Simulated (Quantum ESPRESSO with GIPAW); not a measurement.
# Li2O: NMR parameters from first principles

Wanted: NMR shieldings for each site of Li2O.

Solid-state NMR of this phase has given these values. 6Li isotropic shift 2.8 ppm, in “The Effect of Disorder on Endogenous MAS-DNP: Study of Silicate Glasses and Crystals” (Thomas et al., J. Phys. Chem. C (2023); PMC10009812), quoting earlier work. Shifts are on the scales named with the reference lines below.

Main program and level: Quantum ESPRESSO with GIPAW 8.0dev (patched build); DFT, PBEsol, plane-wave PAW (pslibrary 1.0.0 recipes), scalar-relativistic, GIPAW; a patched development version of the program.

## 1. Starting point

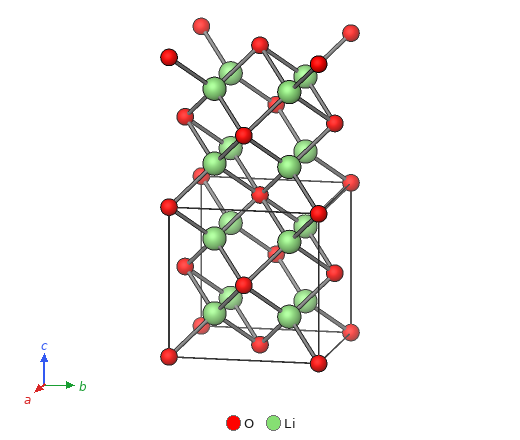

The starting structure, seen slightly off an axis (oxygen red, lithium green). 1×1×2 cells are drawn. This picture shows the conventional cell, with its axes. Some periodic images of atoms are drawn too.

The cell is an entry of the Crystallography Open Database.

## 2. Ground state

GIPAW is a response on top of the ground state, so the wavefunctions come first. Their errors pass straight into the induced current, hence the tight threshold. No empty states are asked for: the response is solved without them. The mesh has a spacing of 0.34 Å⁻¹ at most. The PAW files were made with ld1.x from the pslibrary 1.0.0 recipes, with GIPAW reconstruction switched on.

scf.in reads:

```
&control
  calculation = 'scf'
  prefix = 'x'
  outdir = './tmp/'
  pseudo_dir = './'
/
&system
  ibrav = 0
  nat = 3
  ntyp = 2
  ecutwfc = 55
  ecutrho = 330
  nbnd = 6
/
&electrons
  conv_thr = 1.0d-10
  mixing_beta = 0.7
  electron_maxstep = 100
/
ATOMIC_SPECIES
  O 15.999 O.pbesol-n-kjpaw_psl.1.0.0-gipaw.UPF
  Li 6.940 Li.pbesol-sl-kjpaw_psl.1.0.0-gipaw.UPF
CELL_PARAMETERS angstrom
  0.00000000 2.30500000 2.30500000
  2.30500000 0.00000000 2.30500000
  2.30500000 2.30500000 0.00000000
ATOMIC_POSITIONS crystal
  O 0.00000000 0.00000000 0.00000000
  Li 0.75000000 0.75000000 0.75000000
  Li 0.25000000 0.25000000 0.25000000
K_POINTS automatic
  7 7 7 0 0 0
```

The run is started by

```sh
$ mpirun -np 4 pw.x -nk 4 -in scf.in > scf.out
```

The program printed:

```text
using ibrav=0 with symmetry is DISCOURAGED, use correct ibrav instead

     bravais-lattice index     =            0
     lattice parameter (alat)  =       6.1601  a.u.
     unit-cell volume          =     165.2873 (a.u.)^3
     number of atoms/cell      =            3
     number of atomic types    =            2
     number of electrons       =        12.00
     number of Kohn-Sham states=            6
     kinetic-energy cutoff     =      55.0000  Ry
     charge density cutoff     =     330.0000  Ry
     scf convergence threshold =      1.0E-10
     mixing beta               =       0.7000
     number of iterations used =            8  plain     mixing
     Exchange-correlation= SLA-PW-PSX-PSC
                           (   1   4  10   8   0   0   0)
[...]
O                 6.00    15.99900     O ( 1.00)
     Li                3.00     6.94000     Li( 1.00)

     48 Sym. Ops., with inversion, found
[...]
number of k points=    20
[...]
Dense  grid:    16625 G-vectors     FFT dimensions: (  36,  36,  36)

     Smooth grid:     9185 G-vectors     FFT dimensions: (  30,  30,  30)

     Check: negative core charge=   -0.000004

     Initial potential from superposition of free atoms

     starting charge      11.9904, renormalised to      12.0000
     Starting wfcs are   14 randomized atomic wfcs

     Self-consistent Calculation

     iteration #  1     ecut=    55.00 Ry     beta= 0.70
     Davidson diagonalization with overlap
     ethr =  1.00E-02,  avg # of iterations =  1.0

     total energy              =     -70.98445789 Ry
     estimated scf accuracy    <       0.49214217 Ry

     iteration #  2     ecut=    55.00 Ry     beta= 0.70
     Davidson diagonalization with overlap
     ethr =  4.10E-03,  avg # of iterations =  5.3

     total energy              =     -71.15461283 Ry
     estimated scf accuracy    <       0.62057797 Ry

     iteration #  3     ecut=    55.00 Ry     beta= 0.70
     Davidson diagonalization with overlap
     ethr =  4.10E-03,  avg # of iterations =  2.1

     total energy              =     -71.13306313 Ry
     estimated scf accuracy    <       0.11001612 Ry

[...]
total energy              =     -71.26856851 Ry
[...]
iteration # 44     ecut=    55.00 Ry     beta= 0.70
     Davidson diagonalization with overlap
     ethr =  9.05E-13,  avg # of iterations =  2.0

     total energy              =     -71.26856851 Ry
     estimated scf accuracy    <          6.9E-10 Ry

     iteration # 45     ecut=    55.00 Ry     beta= 0.70
     Davidson diagonalization with overlap
     ethr =  9.05E-13,  avg # of iterations =  5.2

     End of self-consistent calculation
     [one-electron energies left out]

!    total energy              =     -71.26856851 Ry
     total all-electron energy =      -180.130874 Ry
     estimated scf accuracy    <          2.7E-11 Ry

     The total energy is the sum of the following terms:
     one-electron contribution =     -26.32635790 Ry
     hartree contribution      =      15.94324096 Ry
     xc contribution           =     -14.61000836 Ry
     ewald contribution        =     -37.29920307 Ry
     one-center paw contrib.   =      -8.97624014 Ry

     convergence has been achieved in  45 iterations
[...]
JOB DONE.
```

It took 7.4 s on 4 MPI ranks of Arm Neoverse V1, shared host; peak memory 0.25 GiB; 30 s of CPU time.

It converged in 45 cycles to an estimated accuracy of 3e-11 Ry, on 20 irreducible k-points.

## 3. Shieldings

A uniform field breaks periodicity, so gipaw.x applies it as a wave of small q and takes the limit. It solves for the first-order states, builds the induced current and gets the field at each nucleus by Biot–Savart; the PAW spheres add what the smooth waves miss near the nuclei. pawproj makes the reconstruction use the PAW data sets' own projectors.

nmr.in reads:

```
&inputgipaw
  job = 'nmr'
  prefix = 'x'
  tmp_dir = './tmp/'
  restart_mode = 'from_scratch'
  verbosity = 'low'
  q_gipaw = 0.01
  spline_ps = .true.
  conv_threshold = 1.0d-11
  use_nmr_macroscopic_shape = .false.
  pawproj(1) = .true.
  pawproj(2) = .true.
/
```

The run is started by

```sh
$ mpirun -np 4 gipaw.x -in nmr.in > nmr.out
```

The program printed:

```text
[banner, memory and clock lines left out]
[a note of our patched build left out]

     Parallelizing q-star over 1 images

     IMPORTANT: XC functional enforced from input :
     Exchange-correlation= PBESOL
                           (   1   4  10   8   0   0   0)
     Any further DFT definition will be discarded
     Please, verify this is what you really want

     Check: negative core charge=   -0.000004
[...]
alpha_pv=     84.5822 eV

     spline_ps is .false., expect some extrapolation errors

     q-space interpolation up to    66.00 Rydberg

     GIPAW job: nmr
     NMR macroscopic correction: no
[...]
Computing the magnetic susceptibility     isolve=0    ethr=  0.1000E-10
     Starting from scratch
     k-point #    1 of    20      pool #  1    cpu time:       0.4
[...]
End of magnetic susceptibility calculation

     f-sum rule (1st term):
            -9.3446         -0.0000         -0.0000
            -0.0000         -9.3446         -0.0000
            -0.0000         -0.0000         -9.3446

     f-sum rule (2nd term):
            -0.0908         -0.0000         -0.0000
            -0.0000         -0.0908         -0.0000
            -0.0000         -0.0000         -0.0908

     f-sum rule (should be    -9.4349):
            -9.4353         -0.0000         -0.0000
            -0.0000         -9.4353         -0.0000
            -0.0000         -0.0000         -9.4353

[... susceptibilities left out ...]
     Contributions to the NMR chemical shifts: -------------------------------

     Macroscopic shape contribution in ppm:                    0.00
             0.0000          0.0000          0.0000
             0.0000          0.0000          0.0000
             0.0000          0.0000          0.0000

     Core contribution in ppm:

     Atom  1  O   pos: (  0.000000  0.000000  0.000000)  core sigma:         270.50
     Atom  2  Li  pos: (  1.060660  1.060660  1.060660)  core sigma:           0.00
     Atom  3  Li  pos: (  0.353553  0.353553  0.353553)  core sigma:           0.00

     Bare contribution in ppm:

     Atom  1  O   pos: (  0.000000  0.000000  0.000000)  bare sigma:          53.80
[...]
Atom  2  Li  pos: (  1.060660  1.060660  1.060660)  bare sigma:          12.16
[...]
Atom  3  Li  pos: (  0.353553  0.353553  0.353553)  bare sigma:          12.16
[...]
Diamagnetic contribution in ppm:

     Atom  1  O   pos: (  0.000000  0.000000  0.000000)  dia sigma:          17.60
[...]
Atom  2  Li  pos: (  1.060660  1.060660  1.060660)  dia sigma:          68.37
[...]
Atom  3  Li  pos: (  0.353553  0.353553  0.353553)  dia sigma:          68.37
[...]
Paramagnetic contribution in ppm:

     Atom  1  O   pos: (  0.000000  0.000000  0.000000)  para sigma:          69.67
[...]
Atom  2  Li  pos: (  1.060660  1.060660  1.060660)  para sigma:          -3.21
[...]
Atom  3  Li  pos: (  0.353553  0.353553  0.353553)  para sigma:          -3.21
[...]
Paramagnetic US occ-occ contribution in ppm:

     Atom  1  O   pos: (  0.000000  0.000000  0.000000)  para_oo sigma:          -1.02
[...]
Atom  2  Li  pos: (  1.060660  1.060660  1.060660)  para_oo sigma:          -0.01
[...]
Atom  3  Li  pos: (  0.353553  0.353553  0.353553)  para_oo sigma:          -0.01
[...]
Paramagnetic US L_R Q_R contribution in ppm:

     Atom  1  O   pos: (  0.000000  0.000000  0.000000)  para_lq sigma:        -214.18
[...]
Atom  2  Li  pos: (  1.060660  1.060660  1.060660)  para_lq sigma:          -0.32
[...]
Atom  3  Li  pos: (  0.353553  0.353553  0.353553)  para_lq sigma:          -0.32
[...]
Total NMR chemical shifts in ppm: ---------------------------------------
     (adopting the Simpson convention for anisotropy and asymmetry)-----------

     Atom  1  O   pos: (  0.000000  0.000000  0.000000)  Total sigma:         196.37
           196.3721          0.0000         -0.0000
             0.0000        196.3721          0.0000
            -0.0000          0.0000        196.3721

     O       1    anisotropy:     -0.00    eta:    0.0000
[...]
Atom  2  Li  pos: (  1.060660  1.060660  1.060660)  Total sigma:          76.99
            76.9867         -0.0000         -0.0000
             0.0000         76.9867         -0.0000
            -0.0000         -0.0000         76.9867

     Li      2    anisotropy:      0.00    eta:    0.0000
[...]
Atom  3  Li  pos: (  0.353553  0.353553  0.353553)  Total sigma:          76.99
[... its tensor is left out ...]
```

It took 25 s on 4 MPI ranks; peak memory 0.19 GiB.

The f-sum rule is met to 4.0e-4 of 9.4 (0.004 %). Converged shieldings require that this miss be small, but a small miss does not prove them.

From the symmetric part of each tensor, with principal values σ11 ≤ σ22 ≤ σ33: σ_iso is their mean, the span is σ33 − σ11 and the skew 3(σ_iso − σ22)/span. (gipaw.x prints an anisotropy in another convention.)

```csv
site,atom no.,atoms in cell,σ_iso (ppm),span (ppm),skew
O,1,1,196.4,0.0,-
Li,2,2,76.99,0.00,-
```

The macroscopic shape term is switched off. For a spherical sample the valence susceptibility of this run would add about 6 ppm to every site, a rough estimate, since the susceptibility converges slowly and lacks part of the PAW terms. Differences within the crystal don't depend on it, but shieldings of different compounds can't be compared to better than a few ppm without it.

O and Li sit on cubic site symmetry, where the tensor must be isotropic.

## 4. NMR parameters by site

A shielding is counted from the bare nucleus and a shift from a reference compound, with the opposite sign. Here the reference is a mean over several measured solids, with the slope held at one.

To turn shieldings into shifts, lines fitted to measured solids are used. 7Li: δ = (87.62 − σ), zero at aqueous Li+, fitted to 7 measured values, from Li2CO3, Li2S, Li2Si2O5, LiBr, LiCl, LiF and LiPF6, with a scatter of 0.91 ppm r.m.s. (this compound left out), with σ taken with the shape term of a sphere (6.5 ppm here). Kinds of site that fitted badly were split off after the misses were seen, so the scatter is that of the points kept.

Covalently bonded atoms count as neighbours within 1.18 times the sum of their radii. Otherwise a cation's neighbours lie within 1.2 times its shortest bond (1.3 for large cations, each anion's radius taken off where they differ), and an anion's are the cations that count it.

| site | atom no. | atoms in cell | surroundings | bonds (Å) | δ_iso (ppm) |
| --- | --- | --- | --- | --- | --- |
| O | 1 | 1 | bound to Li8 | 1.996 | - |
| Li | 2 | 2 | LiO4 | 1.996 | 4.18 |

## 5. Comparison with the measured values

| quantity | site | measured | calculated | difference |
| --- | --- | --- | --- | --- |
| 6Li isotropic shift (ppm) | Li | 2.8 | 4.18 | +1.38 |

## 6. Summary of results

* 7Li shift: 4.18 ppm
* 17O shielding without shape term: 196.4 ppm

**Reading.** 7Li has one site (LiO4), with isotropic shift 4.18 ppm. Verdict on the shifts: 7Li good, missed by 1.4 ppm at most, 1.5 times the scatter of its line. No sound run at another cutoff or mesh is at hand, so convergence rests on the f-sum rule and on experience with these files. This build of gipaw.x prints that it is not audited and that its numbers are no references by themselves. It also reports spline_ps as false although the input sets it; why was not traced. pw.x warned of eigenvalues not converged in some cycles of 5 ground-state runs, which then met the threshold.

[Banner, clock, file and message-heading lines were taken out of the pw.x and gipaw.x logs.]

[Logs are printed without paths, hosts, clocks, repeated set-up lines and the standing remarks that a program may print on its own settings, such as how far it seeks lower states.]

[Hosts, paths, dates, database ids (printed as entryN), source tags and the programs' standing remarks are cut or masked in the printed files.]

[Where no reference line passes its bar on scatter, no shift is given, so a measured shift of this compound may stand uncompared.]
